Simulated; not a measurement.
# Single-point calculation of Se

Se (3 atoms in the cell), computed with DFT, r2SCAN, PAW with the program's default frozen-core files, scalar-relativistic; levels at fixed fractional wave vectors of a strained or displaced cell, no spin polarisation.

The structure derives from an entry of the Crystallography Open Database. It belongs to a series of runs on one base structure; here: film at in-plane strain -0.02. Figures and captions count atoms from 1; the log counts them from 0 in places.

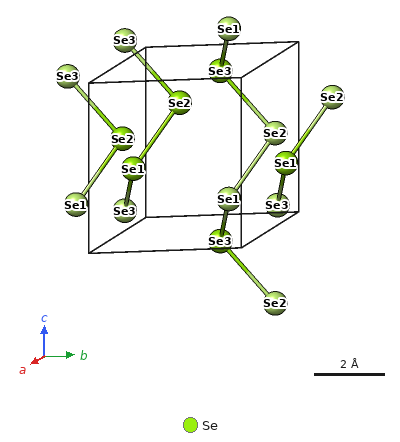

The structure as given in the input (ball-and-stick view of the cell of the calculation, seen slightly off an axis; neighbours outside the cell are drawn fainter; atoms are numbered from 1 in the order of the input). Near neighbours in the crystal (not all of them lie inside the picture): Se has 2 Se at 2.38 Å.

The input
```yaml
crystal:
  lattice:
    - [4.41312891386, 0.0, 0.0]
    - [-2.20656445693, 3.82188174958, 0.0]
    - [0.0, 0.0, 5.02969924955]
  atoms:
    - { symbol: Se, position: [0.221112879355, 0.0, 0.333333333333] }
    - { symbol: Se, position: [0.0, 0.221112879355, 0.666666666667] }
    - { symbol: Se, position: [0.778887120645, 0.778887120645, 0.0] }
kpoints:
  mp_grid: { grid: [6, 6, 4] }
scf:
  occupations: { method: fixed }
  convergence: { dr2_threshold: 1.0e-10 }
hamiltonian:
  xc: r2scan
  pseudopotentials: { kind: paw }
output:
  forces: true
  stress: true
  eigenstates:
    kpoints:
      - [0.0, 0.0, 0.0]
      - [-0.666666667, 0.333333333, 0.5]
      - [0.0, 0.0, 0.5]
      - [0.5, -0.5, 0.5]
      - [0.0, 0.5, 0.5]
      - [0.5, 0.0, -0.5]
      - [-0.5, 0.0, 0.0]
      - [-0.5, 0.5, 0.0]
      - [0.0, -0.5, 0.0]
  eigenvalues: true
```

Run on 1 thread of Intel Xeon (Sapphire Rapids), 64 GiB of memory available, shared host.

Launched with:
```bash
dft run input.yaml --threads 1 --pin off --max-ram 3072MiB --backend cpu --events-out ev --progress --plain --runs-dir out
```

The program's output
```
Engine: dft, x86_64-unknown-linux-gnu
Pseudopotentials: kind: paw
Pseudopotential: Se, paw, valence charge 16, recommended cutoff 500 eV (meta_gga), Se.paw
Functional definition: r2SCAN
  parameter k0 = 0.174
  parameter k1 = 0.065
  parameter a1 = 4.9479
  exchange = r2scan_x(k0 = k0, k1 = k1, a1 = a1)
  correlation = r2scan_c
Crystal: 3 atoms, lattice volume = 84.833 Å³
Basis set: ecut = 500 eV, 2119 PW (Γ), exchange–correlation on 144×144×160 points (64 copies of the dense FFT grid, shifted against one another)
Bands: 29, of which v1, the nominal top of the filled ones, is band 24 counted from 1 (23 counted from 0)
Symmetry: 6 space group operations
Space group: P3121 (ITA 152), of the structure as read, at distance tolerance 4.4e-5 Å
k-points: 24 of 144 (time reversal used)
Non-local potential: Se, projectors of the file, l = 0: 2, l = 1: 2, l = 2: 3, l = 3: 1
PAW form: soft (Blöchl's): semilocal exchange-correlation on the pseudo side does not see the compensation charge
PAW frozen core: Se, regenerated for the run's functional (the file was generated under x = pbe(κ = 0.804, μ = 0.2195149727645171), c = pbe(β = 0.06672455060314922))
PAW one-centre angular grid: Se, 590 points (default); XC on 160 Gauss nodes
Initial density: superposition of atomic densities (neutral atoms: chi_scale 0, normalization atom), corrected by the library's trained network
Initial wavefunctions: pseudopotential atomic-orbital guess
Functional: x = r2scan, c = r2scan; τ floored in thin density (d = 2e-4 eV/Å³)
SCF iter   1: F=—  HF=-16434.366502 eV  |F-HF|=—  |Δ(HF+E_count)|=         —  Δρ=2.85e-3  dr2=4.59e-3  dr2_τ=9.04e-3  ethr=1.77e-3  ⟨swp⟩=4.8  Hψ=2532  notcnv=0  defer=67
preconditioner: auto → Resta (q_TF=auto, 2.481 Å⁻¹)  ε∞=3.4  [insulator: Δε(μ)=1.185 eV  Ē_g=10.938 eV  n_scr=20 (ndim 8)  ℏωp=17.1 eV  f_vac=0.113  ε∞_Penn≈3.4]
SCF iter   2: F=—  HF=-16434.374535 eV  |F-HF|=—  |Δ(HF+E_count)|=   8.03e-3  Δρ=1.77e-3  dr2=1.60e-3  dr2_τ=3.41e-5  ethr=9.56e-6  ⟨swp⟩=2.0  Hψ=1516  notcnv=0  defer=69
SCF iter   3: F=—  HF=-16434.375090 eV  |F-HF|=—  |Δ(HF+E_count)|=   5.55e-4  Δρ=6.71e-4  dr2=2.38e-4  dr2_τ=5.10e-6  ethr=3.33e-6  ⟨swp⟩=2.0  Hψ=862  notcnv=0  defer=69
SCF iter   4: F=—  HF=-16434.375229 eV  |F-HF|=—  |Δ(HF+E_count)|=   1.40e-4  Δρ=1.09e-4  dr2=9.59e-6  dr2_τ=2.88e-7  ethr=4.96e-7  ⟨swp⟩=2.0  Hψ=938  notcnv=0  defer=70
SCF iter   5: F=—  HF=-16434.375236 eV  |F-HF|=—  |Δ(HF+E_count)|=   7.03e-6  Δρ=1.82e-5  dr2=2.98e-7  dr2_τ=7.39e-9  ethr=2.00e-8  ⟨swp⟩=2.0  Hψ=888  notcnv=0  defer=24
SCF iter   6: F=—  HF=-16434.375237 eV  |F-HF|=—  |Δ(HF+E_count)|=   1.05e-7  Δρ=2.82e-6  dr2=5.93e-9  dr2_τ=1.88e-10  ethr=6.20e-10  ⟨swp⟩=2.1  Hψ=910  notcnv=0  defer=24
SCF iter   7: F=—  HF=-16434.375237 eV  |F-HF|=—  |Δ(HF+E_count)|=   7.61e-9  Δρ=6.67e-7  dr2=4.00e-10  dr2_τ=1.17e-11  ethr=1.23e-11  ⟨swp⟩=2.0  Hψ=1085  notcnv=0  defer=24
SCF iter   8: F=-16434.375237 eV  HF=-16434.375237 eV  |F-HF|=7.28e-12  |Δ(HF+E_count)|=  3.17e-10  Δρ=1.37e-7  dr2=1.92e-11  dr2_τ=8.09e-13  ethr=1.00e-12  ⟨swp⟩=9.5  Hψ=3401  notcnv=0
SCF 1 converged in 8 iterations: F = -16434.375237 eV  dr2 = 1.92e-11
  greatest PAW one-centre occupation: 1.000 electrons in one spin orbital (limit 2), on the Se atom at site 2 (counted from 0), in its partial waves of l = 2
NSCF: frozen V_eff on 9 k-points
SCF converged after 8 iterations
Free energy (F): -16434.375237 eV
Harris-Foulkes:  -16434.375237 eV  (|F-HF|=7.28e-12)
Internal energy: -16434.375237 eV  (E = F + TS)
E sigma→0 (E₀):  -16434.375237 eV
Fermi energy:    6.105684 eV
--- Per-component energies (eV) ---
  E_band       = -1290.379008
  E_kinetic    = 351.246093
  E_local      = -7874.857247  (includes V_loc(G=0)·N_el)
  E_nonlocal   = -1781.770913
  E_hartree    = 3848.804607
  E_xc         = -292.272584
  E_vxc        = -314.306812  (∫ρ·V_xc dr)
  E_paw        = -5777.475819  (= ΣΔE_a)
  E_vpaw       = 615.823827  (= ΣTr[D̂ρ^β])
  E_aug_tail   = -0.000622  (compensation charges beyond the density's cutoff)
  E_vtau       = 15.877098  (kinetic-family band-sum trace: ∫τ·v_τ [+ j·A + Jᵃ·Aᵃ] dr)
  E_ewald      = -4902.754441
  E_core_change = -5.294311  (= ΣΔE_core)
  E_smearing   = -0.000000  (= −TS)
  E_closure    = 0.000000  (closes the sum)
  Σ components = -16434.375237   (vs F -16434.375237, Δ=0.00e0)
--- Forces (eV/Å), atoms counted from 1 ---
  atom   1  Se    -0.00088773    -0.00000000     0.00000000
  atom   2  Se     0.00044387    -0.00076880    -0.00000000
  atom   3  Se     0.00044387     0.00076880    -0.00000000
  max |Σ_I F_I| component: 5.35e-17 eV/Å
--- Stress (GPa, compression-positive) ---
        0.301772       0.000000      -0.000000
        0.000000       0.301772      -0.000000
       -0.000000      -0.000000      -0.000723
  P = ⅓ Tr σ = 0.2009 GPa (2.009 kbar)
--- Band table (eV; the first three rows and the last of 24) ---
  k-point 0: bands = ["-42.9827", "-42.9827", "-42.9416", "-42.9342", "-42.9342", "-42.8875", "-42.7531", "-42.7472", "-42.7472", "-42.6975", "-42.6975", "-42.6938", "-42.6681", "-42.6411", "-42.6411", "-10.1772", "-5.9691", "-5.9691", "2.1751", "2.1751", "2.4188", "4.0517", "4.0517", "5.6975", "8.2548", "8.2548", "8.6459", "12.7424", "13.0975"]
  k-point 1: bands = ["-42.9968", "-42.9646", "-42.9435", "-42.9395", "-42.9248", "-42.8943", "-42.7528", "-42.7499", "-42.7446", "-42.6991", "-42.6959", "-42.6940", "-42.6647", "-42.6480", "-42.6369", "-9.8764", "-7.6333", "-4.3866", "1.5082", "2.5281", "2.5404", "4.2204", "4.4865", "5.2928", "7.8504", "7.9097", "8.2040", "13.4390", "13.8229"]
  k-point 2: bands = ["-43.0020", "-42.9504", "-42.9504", "-42.9413", "-42.9101", "-42.9101", "-42.7518", "-42.7518", "-42.7436", "-42.6997", "-42.6947", "-42.6947", "-42.6567", "-42.6567", "-42.6356", "-8.9992", "-8.9992", "-3.6371", "1.0538", "2.6816", "2.6816", "4.6368", "4.6368", "4.9309", "7.5638", "7.7071", "7.7071", "12.9686", "14.0478"]
  k-point 23: bands = ["-43.0019", "-42.9502", "-42.9502", "-42.9412", "-42.9101", "-42.9101", "-42.7518", "-42.7518", "-42.7434", "-42.7001", "-42.6945", "-42.6945", "-42.6576", "-42.6576", "-42.6342", "-8.6157", "-8.6157", "-4.7184", "0.2797", "1.2087", "1.2087", "5.0219", "5.8847", "5.8847", "7.2910", "9.1292", "9.1292", "13.2078", "14.6307"]
```

Summary

```tsv
quantity	value
outcome	converged
space group (tolerance 0.01 Å)	P3₁21 (152)
electrons treated	48
free energy	−16434.3752 eV
Fermi energy	6.106 eV
gap on the k-point mesh	1.19 eV
pressure	0.20 GPa
largest force (length of the vector)	0.001 eV/Å
wall time	11 s
peak memory	0.57 GiB
```
